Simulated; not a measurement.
# SnS: electron bands

A single layer of SnS with a rectangular cell, 2.9 Å from its lowest to its highest nuclei, a = 4.305 Å and b = 4.078 Å in the plane. The plot shows bands taken from a PBE calculation by the program (a plane-wave cutoff of 420 eV and 6 × 7 × 1 k-points). Dots are the computed points. Zero is the top of the valence band.

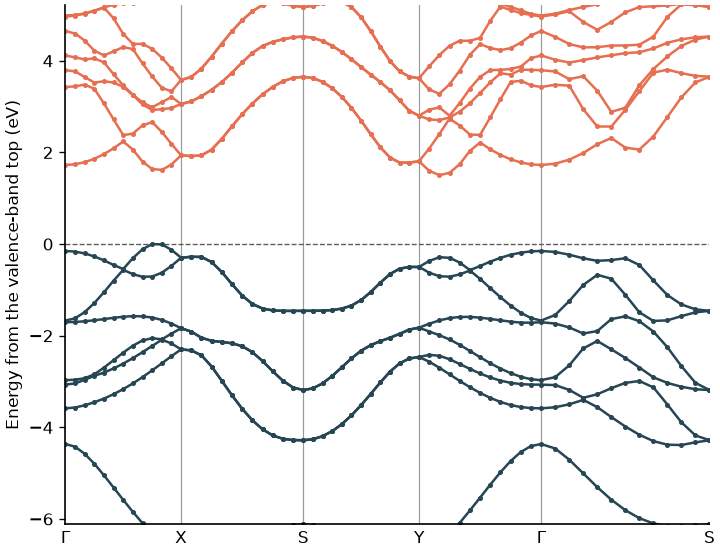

Along this path the valence-band top lies between X and Γ (about 25 % of the way from X) and the conduction-band bottom between Y and Γ (about 17 % of the way from Y). That makes an indirect gap of 1.50 eV. Vertical transitions start at 1.63 eV, between X and Γ (about 17 % of the way from X). Gaps from PBE tend to fall short of measured ones, often by a third or more. Spin–orbit coupling is left out.

| point | highest filled (eV) | lowest empty (eV) | difference (eV) |
| --- | --- | --- | --- |
| Γ | −0.15 | 1.73 | 1.88 |
| X | −0.30 | 1.94 | 2.24 |
| S | −1.46 | 3.65 | 5.11 |
| Y | −0.50 | 1.81 | 2.31 |

Measured cost: 7 s on 4 threads of Intel Xeon Platinum 8375C at 2.90GHz (Ice Lake), shared host (SCF and bands, PBE, SnS, 4 atoms, k-mesh 6×7×1, cutoff 420 eV).
